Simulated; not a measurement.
# How the atoms sit in Ga₂HgTe₄

Ga₂HgTe₄ (space group I4̄, No. 82), with a = 6.202 Å and c = 11.892 Å. This is the relaxed structure, by r²SCAN.

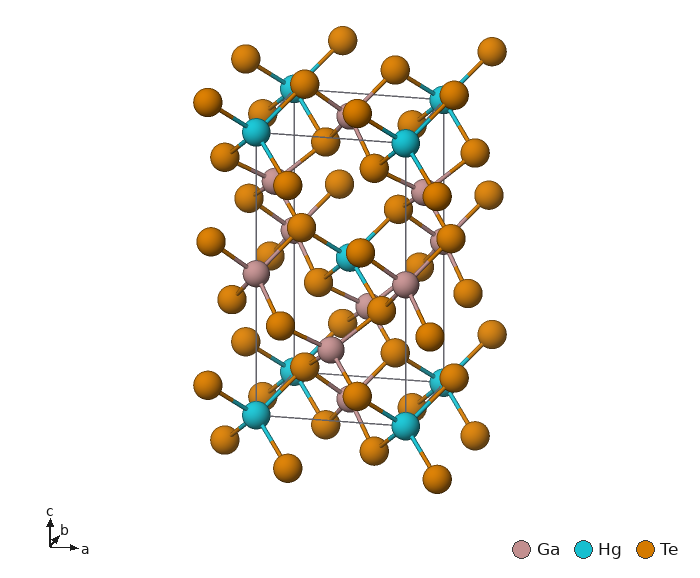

Thin lines mark the conventional cell. Atoms beyond the cell are drawn where they complete the neighbours of those inside.

Each Ga has four Te neighbours, 2.64–2.65 Å away, at the corners of a tetrahedron. Each Hg has four Te neighbours, 2.84 Å away, at the corners of a regular tetrahedron. The GaTe₄ tetrahedra share corners with one another. No two HgTe₄ tetrahedra have an atom in common. Each Te is bound to two Ga and one Hg. The bonds link all atoms into one three-dimensional net.

With 2 formula units in a cell of 457.4 Å³ the density is 6.18 g/cm³. The structure is taken as given: this run doesn't tell whether it is the form that the compound takes at room conditions.

Cost of the run (cell relaxation, r2SCAN, Ga2HgTe4, 7 atoms, k-mesh 6×6×6, cutoff 500 eV): 4.4 min of wall time on 1 thread of Arm Neoverse V1, shared host.
